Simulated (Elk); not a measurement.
**Does Li2MnO2 carry moments in Elk?**

Wanted: the moments of Li2MnO2 and the energy gained by spin polarisation.

Calculated with Elk 11.2.3 (patched build); PBE; all-electron APW+lo, Dirac cores, scalar-relativistic bands.

### Step 1. The starting structure

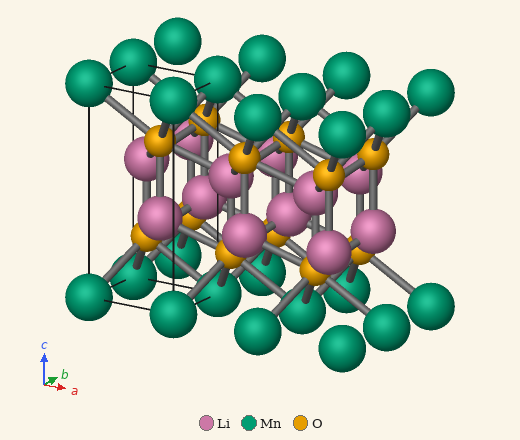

The starting structure, seen slightly off an axis (lithium pink, manganese teal, oxygen orange). 3×2×1 cells are drawn. Bonds to atoms that aren't drawn are left out. Some periodic images of atoms are drawn too.

### Step 2. Run 1 (ferro +)

The parallel start comes first: it fits the smallest cell, keeps the most symmetry and shows whether parallel moments form.

Moments are seeded by fields in the spheres (the last three columns under atoms), set against the wanted direction and reduced each loop.

The input, elk.in:

```
tasks
  0

xctype
  20

rgkmax
  7.0

nempty
  12

swidth
  0.002

reducebf
  0.6

epsengy
  1e-05

maxscl
  100

lmaxi
  2

spinpol
  .true.

sppath
  './'

avec
  6.03767496818 0.00000000000 0.00000000000
  -3.01883748409 5.22877990225 0.00000000000
  0.00000000000 0.00000000000 10.02121763889

atoms
  3
  'Li.in'
  2
  0.6666666667 0.3333333333 0.3910000000   0.000000 0.000000 0.000000
  0.3333333333 0.6666666667 0.6090000000   0.000000 0.000000 0.000000
  'Mn.in'
  1
  0.0000000000 0.0000000000 0.0000000000   0.000000 0.000000 -0.675000
  'O.in'
  2
  0.3333333333 0.6666666667 0.2490000000   0.000000 0.000000 0.000000
  0.6666666667 0.3333333333 0.7510000000   0.000000 0.000000 0.000000

ngridk
  8 8 4
```

Started as:

```console
> OMP_NUM_THREADS=2 elk
```

Numbers of over 12 decimals in the logs are rounded to 6 here.

Log:

```text
┌─────────────────────────┐
│ Elk code version 11.2.3 │
└─────────────────────────┘

All units are atomic (Hartree, Bohr, etc.)

┌─────────────────────────────────────────────────┐
│ Ground-state run starting from atomic densities │
└─────────────────────────────────────────────────┘

Lattice vectors :
   6.037674968       0.000000000       0.000000000
  -3.018837484       5.228779902       0.000000000
   0.000000000       0.000000000       10.02121764

Reciprocal lattice vectors :
   1.040663060      0.6008270978      -0.000000000
   0.000000000       1.201654196       0.000000000
   0.000000000      -0.000000000      0.6269882098

Unit cell volume      :    316.3665692
Brillouin zone volume :   0.7840594980

Muffin-tin inner radius fraction :   0.1000000000E-01

Nuclei treated as point charges

Species : 1 (Li)
 parameters loaded from : Li.in
 name : lithium
 nuclear charge    :   -3.000000000
 electronic charge :    3.000000000
 atomic mass :    12652.66898
 muffin-tin radius :    1.778819175
 number of radial points in muffin-tin :    593
 inner part over the whole radius :   0.9844428210E-02
 number on inner part of muffin-tin    :    401
 approximate nuclear radius :   0.4000070961E-04
 number of mesh points to nuclear radius :    148
 atomic positions (lattice), magnetic fields (Cartesian) :
  1 :  -0.33333333  0.33333333  0.39100000    0.00000000  0.00000000  0.00000000
  2 :   0.33333333 -0.33333333 -0.39100000    0.00000000  0.00000000  0.00000000

Species : 2 (Mn)
 parameters loaded from : Mn.in
 name : manganese
 nuclear charge    :   -25.00000000
 electronic charge :    25.00000000
 atomic mass :    100145.9370
 muffin-tin radius :    2.400000000
 number of radial points in muffin-tin :    993
 inner part over the whole radius :   0.9953723401E-02
 number on inner part of muffin-tin    :    700
 approximate nuclear radius :   0.7074591925E-04
 number of mesh points to nuclear radius :    330
 atomic positions (lattice), magnetic fields (Cartesian) :
  1 :   0.00000000  0.00000000  0.00000000    0.00000000  0.00000000 -0.67500000

Species : 3 (O)
 parameters loaded from : O.in
 name : oxygen
 nuclear charge    :   -8.000000000
 electronic charge :    8.000000000
 atomic mass :    29165.12205
 muffin-tin radius :    1.778819175
 number of radial points in muffin-tin :    593
 inner part over the whole radius :   0.9995347948E-02
 number on inner part of muffin-tin    :    408
 approximate nuclear radius :   0.5115538663E-04
 number of mesh points to nuclear radius :    173
 atomic positions (lattice), magnetic fields (Cartesian) :
  1 :   0.33333333 -0.33333333  0.24900000    0.00000000  0.00000000  0.00000000
  2 :  -0.33333333  0.33333333 -0.24900000    0.00000000  0.00000000  0.00000000

Total number of atoms per unit cell :    5
Total muffin-tin volume :    152.2128527
 ratio of muffin-tin to unit cell volume :   0.4811281201

Spin treatment :
 spin-polarised
 global magnetic field (Cartesian) :    0.000000000       0.000000000       0.000000000
 collinear magnetisation in z-direction

Number of Bravais lattice symmetries :   24
Number of crystal symmetries         :   12
Crystal has inversion symmetry
Real symmetric eigensolver will be used

k-point grid :      8     8     4
k-point offset :    0.000000000       0.000000000       0.000000000
k-point set is reduced with full crystal symmetry group
Total number of k-points :       35

Muffin-tin radius times maximum |G+k| :    7.000000000
 using average radius
Maximum |G+k| for APW functions       :    3.678295556
Maximum (1/2)|G+k|²                   :    6.764929099
Maximum |G| for potential and density :    12.00000000
Constant for pseudocharge density :    7
 order of it for each species :   14  14  14
 order of it for pair densities of each species (exact exchange by exxq0 0: 14) :    8  14   8
Radial integration step length :    1

G-vector grid sizes :     24    24    40
Number of G-vectors :     9207

Maximum angular momentum used for
 APW functions            :    8
 outer part of muffin-tin :    6
 inner part of muffin-tin :    2

Total nuclear charge    :   -47.00000000
Total core charge       :    14.00000000
Total valence charge    :    33.00000000
Total excess charge     :    0.000000000
Total electronic charge :    47.00000000

Effective Wigner radius, rₛ :    1.171299719

Number of empty states         :     60
Total number of valence states :    154
Total number of core states    :     14

Third-order local-orbitals added for an l without core states : T
Total number of local-orbitals :     57

Exchange-correlation functional :     20     0     0
 Perdew-Burke-Ernzerhof, Phys. Rev. Lett. 77, 3865 (1996)
 gradient requirement :    1
 generalised gradient approximation (GGA)

Smearing type :    3
 Fermi-Dirac
Smearing width :   0.2000000000E-02
Effective electronic temperature (K) :    631.5500496

Mixing type :    3
 Broyden mixing, J. Phys. A: Math. Gen. 17, L317 (1984)

Kohn-Sham potential initialised from atomic data

┌──────────────────────────────┐
│ Self-consistent loop started │
└──────────────────────────────┘

┌─────────────────┐
│ Loop number : 1 │
└─────────────────┘

Energies :
 Fermi                       :     0.133736
 sum of occupied eigenvalues :     -761.76981175259
 electron kinetic            :      1340.5956239248
 core electron kinetic       :      1170.7758359072
 Coulomb                     :     -2591.3281800535
 Coulomb potential           :     -2002.8897720606
 nuclear-nuclear             :     -203.77563658919
 electron-nuclear            :     -2778.7602437736
 Hartree                     :      391.20770030936
 Madelung                    :     -1589.8832940232
 xc potential                :     -99.261604783099
 xc effective B-field        :    -0.372520
 external B-field            :      0.000000
 exchange                    :     -72.007201158492
 correlation                 :     -1.805533
 electron entropic           :    -0.61715953639318E-03
 total energy                :     -1324.5459073090
 (external B-field energy excluded from total)

Density of states at Fermi energy :    39.25743563
 (states/Hartree/unit cell)

Estimated indirect band gap :   0.2450956471E-02
 from k-point 15 to k-point 4
Estimated direct band gap   :   0.6694634079E-02
 at k-point 14

Charges :
 core                        :    14.00000000
 valence                     :    33.00000000
 interstitial                :    3.214652099
 muffin-tins (core leakage)
  species : 1 (Li)
   atom 1                    :    2.227049658     (   0.000000000    )
   atom 2                    :    2.227049658     (   0.000000000    )
  species : 2 (Mn)
[...]
atom 2                    :   0.1087446038E-01
  species : 2 (Mn)
   atom 1                    :    4.398659593
  species : 3 (O)
   atom 1                    :   0.8875304216E-01
   atom 2                    :   0.8875304216E-01
 total in muffin-tins        :    4.597914598
 total moment                :    4.889938686

┌─────────────────┐
│ Loop number : 2 │
└─────────────────┘

Energies :
 Fermi                       :     0.132926
 sum of occupied eigenvalues :     -761.73163114375
 electron kinetic            :      1337.9916980550
 core electron kinetic       :      1169.5431414267
 Coulomb                     :     -2591.3374620839
 Coulomb potential           :     -2002.7782928023
 nuclear-nuclear             :     -203.77563658919
 electron-nuclear            :     -2778.8886069556
 Hartree                     :      391.32678146086
 Madelung                    :     -1589.9483156828
 xc potential                :     -96.721983561962
 xc effective B-field        :    -0.374798
 external B-field            :      0.000000
 exchange                    :     -72.002038967088
 correlation                 :     -1.805664
 electron entropic           :    -0.55870894388913E-03
 total energy                :     -1327.1540253473
 (external B-field energy excluded from total)

Density of states at Fermi energy :    34.92254213
 (states/Hartree/unit cell)

Estimated indirect band gap :   0.2508338901E-02
 from k-point 15 to k-point 4
Estimated direct band gap   :   0.7507155078E-02
 at k-point 14

Charges :
 core                        :    14.00000000
 valence                     :    33.00000000
 interstitial                :    3.222777147
 muffin-tins (core leakage)
  species : 1 (Li)
   atom 1                    :    2.227901737     (   0.000000000    )
   atom 2                    :    2.227901737     (   0.000000000    )
  species : 2 (Mn)
   atom 1                    :    23.14642217     ( -0.2246773256E-06)
  species : 3 (O)
   atom 1                    :    8.087498604     ( -0.2690824630E-06)
   atom 2                    :    8.087498604     ( -0.2690824630E-06)
 total in muffin-tins        :    43.77722285
 total calculated charge     :    46.99881254
 total charge                :    47.00000000
 error                       :   0.1187458250E-02

Moments :
 interstitial                :   0.2896892613
 muffin-tins
  species : 1 (Li)
   atom 1                    :   0.1077415089E-01
   atom 2                    :   0.1077415089E-01
  species : 2 (Mn)
   atom 1                    :    4.412127087
  species : 3 (O)
   atom 1                    :   0.8994508081E-01
   atom 2                    :   0.8994508081E-01
 total in muffin-tins        :    4.613565550
 total moment                :    4.903254812

RMS change in Kohn-Sham potential (target) :    7.389346260     (  0.1000000000E-05)
Absolute change in total energy (target)   :    2.608118038     (  0.1000000000E-04)

[... loops 3 to 18 left out ...]

┌──────────────────┐
│ Loop number : 19 │
└──────────────────┘

Energies :
 Fermi                       :     0.201277
 sum of occupied eigenvalues :     -756.63970342945
 electron kinetic            :      1338.4747257981
 core electron kinetic       :      1170.7310671819
 Coulomb                     :     -2589.4339859355
 Coulomb potential           :     -2000.1162818155
 nuclear-nuclear             :     -203.77563658919
 electron-nuclear            :     -2777.6706483547
 Hartree                     :      392.01229900839
 Madelung                    :     -1589.3758450278
 xc potential                :     -94.612385031953
 xc effective B-field        :    -0.385761
 external B-field            :      0.000000
 exchange                    :     -71.583338709461
 correlation                 :     -1.815323
 electron entropic           :    -0.40414430386369E-07
 total energy                :     -1324.3579215890
 (external B-field energy excluded from total)

Density of states at Fermi energy :   0.7381635188E-03
 (states/Hartree/unit cell)

Estimated indirect band gap :   0.4470829688E-01
 from k-point 5 to k-point 5
Estimated direct band gap   :   0.4470829688E-01
 at k-point 5

Charges :
 core                        :    14.00000000
 valence                     :    33.00000000
 interstitial                :    3.627020402
 muffin-tins (core leakage)
  species : 1 (Li)
   atom 1                    :    2.262288726     (   0.000000000    )
   atom 2                    :    2.262288726     (   0.000000000    )
  species : 2 (Mn)
   atom 1                    :    23.55121884     ( -0.2246773256E-06)
  species : 3 (O)
   atom 1                    :    7.648591653     ( -0.2686322471E-06)
   atom 2                    :    7.648591653     ( -0.2686322471E-06)
 total in muffin-tins        :    43.37297960
 total calculated charge     :    46.99896867
 total charge                :    47.00000000
 error                       :   0.1031325927E-02

Moments :
 interstitial                :   0.2169707570
 muffin-tins
  species : 1 (Li)
   atom 1                    :   0.7822428360E-02
   atom 2                    :   0.7822428360E-02
  species : 2 (Mn)
   atom 1                    :    4.495764505
  species : 3 (O)
   atom 1                    :   0.1357621820
   atom 2                    :   0.1357621820
 total in muffin-tins        :    4.782933726
 total moment                :    4.999904483

RMS change in Kohn-Sham potential (target) :   0.9795457080E-06 (  0.1000000000E-05)
Absolute change in total energy (target)   :   0.2857228310E-05 (  0.1000000000E-04)

Convergence targets achieved

┌──────────────────┐
│ Loop number : 20 │
└──────────────────┘

Energies :
 Fermi                       :     0.201277
 sum of occupied eigenvalues :     -756.63970079447
 electron kinetic            :      1338.4747262477
 core electron kinetic       :      1170.7310686535
 Coulomb                     :     -2589.4339838328
 Coulomb potential           :     -2000.1162835593
 nuclear-nuclear             :     -203.77563658919
 electron-nuclear            :     -2777.6706423996
 Hartree                     :      392.01229515598
 Madelung                    :     -1589.3758420531
 xc potential                :     -94.612381649177
 xc effective B-field        :    -0.385761
 external B-field            :      0.000000
 exchange                    :     -71.583338584908
 correlation                 :     -1.815323
 electron entropic           :    -0.40415466986317E-07
 total energy                :     -1324.3579189120
 (external B-field energy excluded from total)

Density of states at Fermi energy :   0.7381839066E-03
 (states/Hartree/unit cell)

Estimated indirect band gap :   0.4470818874E-01
 from k-point 5 to k-point 5
Estimated direct band gap   :   0.4470818874E-01
 at k-point 5

Charges :
 core                        :    14.00000000
 valence                     :    33.00000000
 interstitial                :    3.627020306
 muffin-tins (core leakage)
  species : 1 (Li)
   atom 1                    :    2.262288715     (   0.000000000    )
   atom 2                    :    2.262288715     (   0.000000000    )
  species : 2 (Mn)
   atom 1                    :    23.55121864     ( -0.2246771178E-06)
  species : 3 (O)
   atom 1                    :    7.648591814     ( -0.2686320975E-06)
   atom 2                    :    7.648591814     ( -0.2686320975E-06)
 total in muffin-tins        :    43.37297969
 total calculated charge     :    46.99896867
 total charge                :    47.00000000
 error                       :   0.1031326016E-02

Moments :
 interstitial                :   0.2169706078
 muffin-tins
  species : 1 (Li)
   atom 1                    :   0.7822438374E-02
   atom 2                    :   0.7822438374E-02
  species : 2 (Mn)
   atom 1                    :    4.495764030
  species : 3 (O)
   atom 1                    :   0.1357624841
   atom 2                    :   0.1357624841
 total in muffin-tins        :    4.782933875
 total moment                :    4.999904483

┌──────────────────────────────┐
│ Self-consistent loop stopped │
└──────────────────────────────┘

Wrote STATE.OUT
```

It took 3.3 min on 2 threads of Arm Neoverse V2, shared host; peak memory 0.18 GiB; 6.5 min of CPU time.

Spin moment in the muffin-tin sphere by atom:

```
atom  spin moment in the muffin-tin sphere (μB)
 Li1                                       0.01
 Li2                                       0.01
 Mn3                                       4.50
  O4                                       0.14
  O5                                       0.14
```

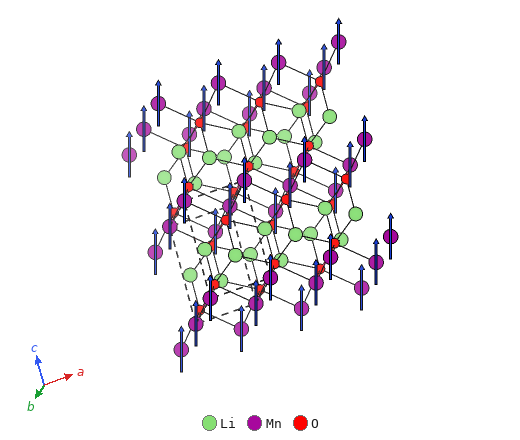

Spin moment in the muffin-tin sphere as arrows, the longest 4.50 μB. Up and down stand for the sign. Arrows give size and sign along the axis of quantisation, drawn up and down the page. Bonds to atoms that aren't drawn are left out. 3×2×2 cells are drawn. Some periodic images of atoms are drawn too.

This step gave:

- density of states at the Fermi level: 2.71e-5 states/eV/cell
- moment between the spheres: 0.2170 μB
- magnetization: 5.000 μB
- final state: ferromagnetic

After 20 cycles the largest moment stands at 4.50 μB.

(Part 1 of 2 ends here.)

[Logs and program files are shortened in this print: banners, set-up blocks, solver, clock and traceback lines can be left out without a mark of their own.]

[Logs are printed without paths, hosts, clocks, repeated set-up lines and the standing remarks that a program may print on its own settings, such as how far it seeks lower states.]

[Hosts, paths, dates, database ids (printed as entryN), source tags and the programs' standing remarks are cut or masked in the printed files.]

[Where a cell is said to come from a database of computed structures, the database is the Materials Project.]
